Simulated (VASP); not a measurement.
# YbS: density of states

YbS in the cubic space group Fm3̄m, a = 5.567 Å. A PBEsol+U calculation with U = 6 eV on Yb f in VASP (10 × 10 × 10 k-points). The cell was relaxed with PBEsol+U. Zero is the top of the valence band.

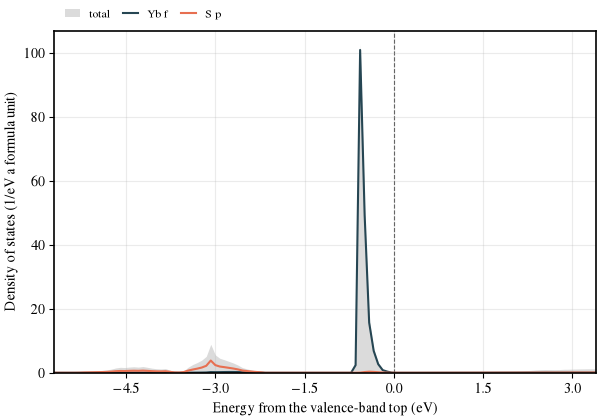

On the mesh of the run the filled and the empty states are 0.23 eV apart. From about −0.6 eV up to zero the filled states follow one another without a break and hold 14 electrons a formula unit; taken together they are almost all Yb f. Below them, between −5.2 and −2.2 eV, lie states for 6 electrons. The run's other 10 electrons a formula unit lie deeper. How well PBEsol+U does for the gap depends on U; it often stays below the measured one. The run allowed for magnetic moments and ended with none. Just above the gap the states are so sparse that the curve seems empty up to about 2.2 eV. The curves by orbital count only what lies inside spheres round the atoms.

Measured cost: 62 s on 4 MPI ranks of Intel Xeon Platinum 8488C (Sapphire Rapids), shared host (VASP, SCF and DOS, PBEsol+U, spin-polarised, YbS, 2 atoms, k-mesh 10×10×10, cutoff 450 eV).
